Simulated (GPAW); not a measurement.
# X-ray absorption near the Mg K edge of LiMg: what the core hole does

LiMg (space group P6̄m2, No. 187), a = 3.108 Å and c = 5.025 Å. The nearest neighbours of the Mg atom in question are six Li at 3.09 Å and six Mg at 3.11 Å. The Mg K edge was computed with LDA in GPAW, from dipole transitions into the empty bands. Each line is drawn as a Gaussian of 0.9 eV full width that widens to 3.5 eV at 25 eV.

Both curves are for the same site and scaled to the same mean over the first 20 eV, so a change of the whole doesn't show. Each counts energy from its own Fermi level.

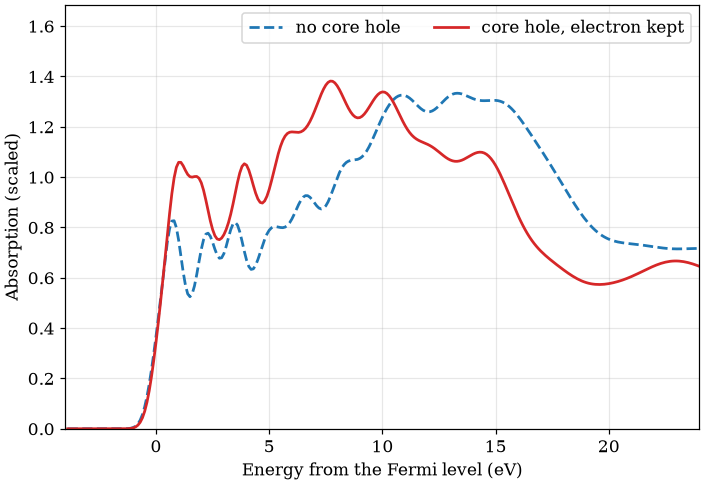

With the hole, the first 6 eV of the scaled curve hold 30 % more weight than without it. Point by point the curves differ by up to 35 % of the greatest height. One expects this: the hole pulls the empty states of its own atom down. With holes 5.9 Å apart the shape may not be converged with the size of the cell. The run says nothing on whether this crystal structure is the stable one.

Run times and hardware (GPAW, LDA, LiMg, cutoff 500 eV), all on 4 MPI ranks of Intel Xeon Platinum 8488C (Sapphire Rapids), shared host:

| run | atoms | k-mesh | spectrum's k-mesh | empty bands | core hole | wall time |
| --- | --- | --- | --- | --- | --- | --- |
| SCF | 2 | 9×9×5 | – | – | – | 7.4 s |
| core-level spectrum | 2 | 13×13×7 | 9×9×5 | 28 | – | 61 s |
| core-level spectrum | 8 | 4×4×4 | 5×5×5 | 103 | XCH | 86 s |
